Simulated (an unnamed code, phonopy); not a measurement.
# TlCl (Fm-3m): a volume series of phonon spectra, part 4 of 4

Wanted: mode Grüneisen parameters of TlCl and a free-energy fit over volumes. The starting cell is a computed one from a database.

unnamed code; DFT LDA, scalar-relativistic, plane waves, PAW.

So far. Step 12 (Phonons, V/V0 1.03): No mode is imaginary beyond numerical noise at the solved wavevectors. The highest zone-centre mode (no LO–TO term) moved by -10.7 % for a volume change of +3.0 %. Step 13 (Single point at a scaled cell, V/V0 0.97): The run ends at a pressure of 0.96 GPa.

### 14. Lattice dynamics at this volume, V/V0 0.97

The same q-mesh and k-mesh are kept at every volume, so that much of their error can cancel in the differences.

Contents of input.yaml:

```yaml
crystal:
  lattice:
    - [0.0, 3.067132135, 3.067132135]
    - [3.067132135, 0.0, 3.067132135]
    - [3.067132135, 3.067132135, 0.0]
  atoms:
    - { symbol: Tl, position: [0.0, 0.0, 0.0] }
    - { symbol: Cl, position: [0.5, 0.5, 0.5] }
kpoints:
  mp_grid: { grid: [8, 8, 8] }
hamiltonian:
  xc: lda
scf:
  occupations: { method: fixed }
output:
  eigenvalues: true
phonons:
  method: dfpt
  dielectric: true
  rigid_motions: translations
  qmesh: [4, 4, 4]
  temperatures: { t_max: 1000, t_step: 50 }
  qpath:
    path:
      - [[0.0, 0.0, 0.0], [0.5, 0.0, 0.5], [0.625, 0.25, 0.625]]
      - [[0.375, 0.375, 0.75], [0.0, 0.0, 0.0], [0.5, 0.5, 0.5], [0.5, 0.25, 0.75], [0.5, 0.0, 0.5]]
    npoints: 10
```

Launch:

```console
$ dft run input.yaml --threads 2 --pin off --max-ram 5120MiB --backend cpu --events-out ev --progress --plain --runs-dir out
```

Numbers of over 12 decimals in the logs are rounded to 6 here.

Output:

```text
[...]
Crystal: 2 atoms, lattice volume = 57.707 Å³
Basis set: ecut = 420 eV, 1139 PW (Γ), exchange–correlation on 60×60×60 points (8 copies of the dense FFT grid, shifted against one another)
Bands: 14, of which v1, the nominal top of the filled ones, is band 10 counted from 1 (9 counted from 0)
Symmetry: 48 space group operations
k-points: 59 of 512 (irreducible under 8 space group operations, time reversal used)
[...]
optical modes at Γ + LO–TO along q̂ = [0.0000, 1.0000, 0.0000]:
      ω (cm⁻¹)  modes    IR ((D/Å)²/amu)
         98.96      2             5.8325
        172.45      1             2.9163
  optical modes at Γ + LO–TO along q̂ = [0.0000, 0.0000, 1.0000]:
      ω (cm⁻¹)  modes    IR ((D/Å)²/amu)
         98.96      2             5.8325
        172.45      1             2.9163
--- Phonons (arbitrary-q DFPT): 8 irreducible q on the 4×4×4 mesh ---
[...]
interpolated dispersion: 63 rows × 6 modes
[...]
[key lines of the parts left out:]
SCF converged after 7 iterations
Free energy (F): -12192.399321 eV
Fermi energy:    5.376092 eV
```

The job ended after 2.9 min (2 threads of Arm Neoverse V2, shared host; peak memory 1.1 GiB; 5.6 min of CPU time).

The lowest solved frequency is -30.0 cm⁻¹, so the cell is unstable here and gives no valid free energy. The highest zone-centre mode (no LO–TO term) moved by +10.7 % for a volume change of -3.0 %.

### 15. Single point at a scaled cell, V/V0 1.05

Symmetry fixes every atom, so a single point at the scaled cell gives the energy and pressure of this member.

The cell differs from the one that the last finished run ended in (a 4.338 → 4.454 Å, b 4.338 → 4.454 Å, c 4.338 → 4.454 Å).

input.yaml, the sections that differ from step 14:

```yaml
crystal:
  lattice:
    - [0.0, 3.149234553, 3.149234553]
    - [3.149234553, 0.0, 3.149234553]
    - [3.149234553, 3.149234553, 0.0]
  atoms:
    - { symbol: Tl, position: [0.0, 0.0, 0.0] }
    - { symbol: Cl, position: [0.5, 0.5, 0.5] }
output:
  forces: true
  stress: true
  eigenvalues: true
# kpoints, hamiltonian, scf: as in step 14
# phonons: removed
```

Output:

```text
[...]
Crystal: 2 atoms, lattice volume = 62.466 Å³
Basis set: ecut = 420 eV, 1243 PW (Γ)
Bands: 14, of which v1, the nominal top of the filled ones, is band 10 counted from 1 (9 counted from 0)
Symmetry: 48 space group operations
[...]
k-points: 29 of 512
[...]
P = ⅓ Tr σ = -1.2691 GPa (-12.691 kbar)
--- Band table (eV; the first three rows and the last of 29) ---
  k-point 0: bands = [... 6 lower, -0.0920, 2.0625, 2.0625, 2.0625, 11.1200, 11.1200, 11.1200, 12.7771]
  k-point 1: bands = [... 6 lower, -0.3530, 2.0918, 2.0918, 2.4024, 9.8176, 10.5310, 10.5310, 12.6114]
  k-point 2: bands = [... 6 lower, -0.8180, 2.1660, 2.1660, 3.1025, 8.0948, 9.6020, 9.6020, 12.5401]
  k-point 28: bands = [... 6 lower, -0.3146, 1.0763, 1.0763, 3.1556, 8.3444, 9.0487, 9.0487, 13.7844]
[key lines of the parts left out:]
SCF converged after 6 iterations
Free energy (F): -12192.392116 eV
Fermi energy:    4.228914 eV
```

Elapsed: 0.84 s, on 2 threads; peak memory 0.29 GiB; 1.5 s of CPU time.

The run ends at a pressure of -1.27 GPa.

### 16. Phonons, V/V0 1.05

The same q-mesh and k-mesh are kept at every volume, so that much of their error can cancel in the differences.

input.yaml, the sections that differ from step 15:

```yaml
output:
  eigenvalues: true
phonons:
  method: dfpt
  dielectric: true
  rigid_motions: translations
  qmesh: [4, 4, 4]
  temperatures: { t_max: 1000, t_step: 50 }
  qpath:
    path:
      - [[0.0, 0.0, 0.0], [0.5, 0.0, 0.5], [0.625, 0.25, 0.625]]
      - [[0.375, 0.375, 0.75], [0.0, 0.0, 0.0], [0.5, 0.5, 0.5], [0.5, 0.25, 0.75], [0.5, 0.0, 0.5]]
    npoints: 10
# crystal, kpoints, hamiltonian, scf: as in step 15
```

Output:

```text
[...]
Crystal: 2 atoms, lattice volume = 62.466 Å³
Basis set: ecut = 420 eV, 1243 PW (Γ), exchange–correlation on 60×60×60 points (8 copies of the dense FFT grid, shifted against one another)
Bands: 14, of which v1, the nominal top of the filled ones, is band 10 counted from 1 (9 counted from 0)
Symmetry: 48 space group operations
k-points: 59 of 512 (irreducible under 8 space group operations, time reversal used)
[...]
optical modes at Γ + LO–TO along q̂ = [0.0000, 1.0000, 0.0000]:
      ω (cm⁻¹)  modes    IR ((D/Å)²/amu)
         73.37      2             5.4394
        156.73      1             2.7197
  optical modes at Γ + LO–TO along q̂ = [0.0000, 0.0000, 1.0000]:
      ω (cm⁻¹)  modes    IR ((D/Å)²/amu)
         73.37      2             5.4394
        156.73      1             2.7197
--- Phonons (arbitrary-q DFPT): 8 irreducible q on the 4×4×4 mesh ---
[...]
interpolated dispersion: 63 rows × 6 modes
[...]
[key lines of the parts left out:]
SCF converged after 7 iterations
Free energy (F): -12192.392117 eV
Fermi energy:    4.228870 eV
```

It took 3.2 min on 2 threads; peak memory 1.1 GiB; 6.3 min of CPU time.

No mode is imaginary beyond numerical noise at the solved wavevectors. The highest zone-centre mode (no LO–TO term) moved by -17.9 % for a volume change of +5.0 %.

### 17. How the modes move with volume

This step: DFT LDA, scalar-relativistic, plane waves, PAW (phonopy 4.10.0).

Volume series, by row:

```tsv
V/V0	V (Å³/atom)	pressure (GPa)	E - E0 (meV/atom)	gap (eV)	zero-point energy (meV/atom)	lowest on the path (cm⁻¹)	highest at Gamma without the LO-TO term (cm⁻¹)
0.97	28.85	0.96	2.592	1.589	-	-29.97	98.96
0.985	29.3	0.458	0.629	1.659	-	-23.12	94.16
1	29.75	-0.002	0	1.725	-	-14.32	89.37
1.015	30.19	-0.423	0.603	1.789	13.89	0	84.59
1.03	30.64	-0.807	2.321	1.85	13.46	0	79.8
1.05	31.23	-1.269	6.193	1.927	12.88	0	73.37
```

Table of optical frequency at Gamma without the LO-TO term, mode 4 by V/V0:

```tsv
V/V0	optical frequency at Gamma without the LO-TO term, mode 4 (cm⁻¹)
0.9700	99.0
0.9850	94.2
1.0000	89.4
1.0150	84.6
1.0300	79.8
1.0500	73.4
```

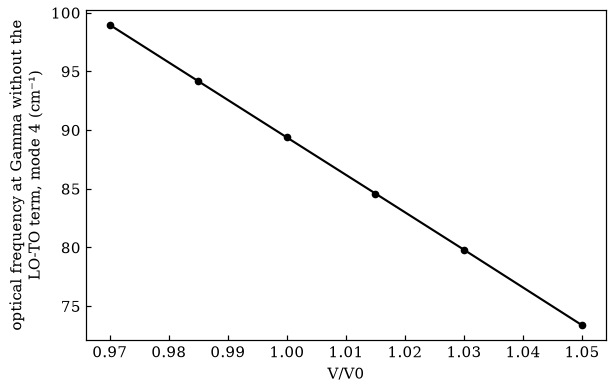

Optical frequency at Gamma without the LO-TO term, mode 4 against V/V0.

### 18. Summary of results

```yaml
lowest_frequency_over_the_volumes: -30.0 cm⁻¹
```

In words: Imaginary modes appear at V/V0 = 0.97, 0.985 and 1, so too few stable volumes remain for a free-energy fit. Mode Grüneisen parameters diverge near a vanishing branch and are not given. The softest solved mode at V/V0 = 0.97 is 30i cm⁻¹ at q = (0, -0.5, -0.5), and 2 of 8 solved wavevectors carry a mode beyond 8i cm⁻¹. The PAW files were made for PBE and are used here under another functional, for which the program regenerates the frozen cores.

[Logs are printed without paths, hosts, clocks, repeated set-up lines and the standing remarks that a program may print on its own settings, such as how far it seeks lower states.]

[Hosts, paths, dates, database ids (printed as entryN), source tags and the programs' standing remarks are cut or masked in the printed files.]

[A step with changed settings may run another functional than the one named; its input shows which.]

[Of the runs on displaced cells, only some may be shown.]
